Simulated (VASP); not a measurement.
# Band structure of YPt

YPt, orthorhombic, space group Pnma (No. 62), with a = 7.229 Å, b = 4.631 Å and c = 5.696 Å. These bands were computed with PBEsol in VASP (5 × 7 × 6 k-points). Dots are the computed points. Zero is the Fermi level.

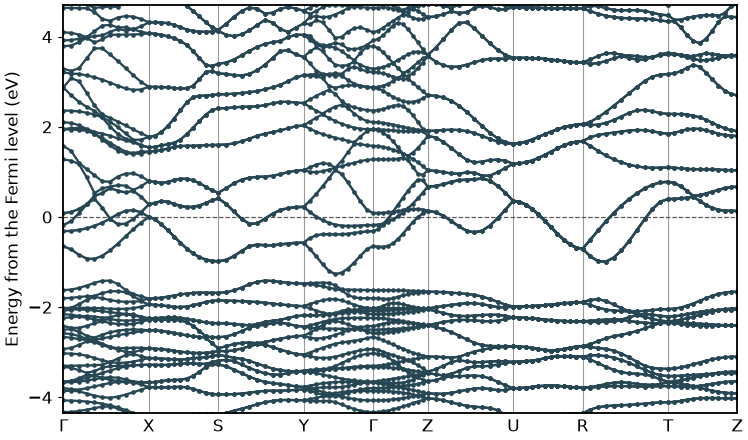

There is no gap: four bands pass through the Fermi level on the path. The lowest of them runs from −1.27 eV between Y and Γ (about 45 % of the way from Y) to 0.45 eV between T and Z (about 36 % of the way from T). Another, higher up, runs from −0.99 eV between R and T (about 27 % of the way from R) to 0.45 eV between T and Z (about 36 % of the way from T). No spin–orbit coupling is included, which for Pt changes the bands noticeably. The run says nothing on whether this crystal structure is the stable one.

Cost of the run (VASP, SCF and bands, PBEsol, YPt, 8 atoms, k-mesh 5×7×6, cutoff 400 eV): 85 s of wall time on 8 MPI ranks of Intel Xeon 6975P-C (Granite Rapids), shared host.
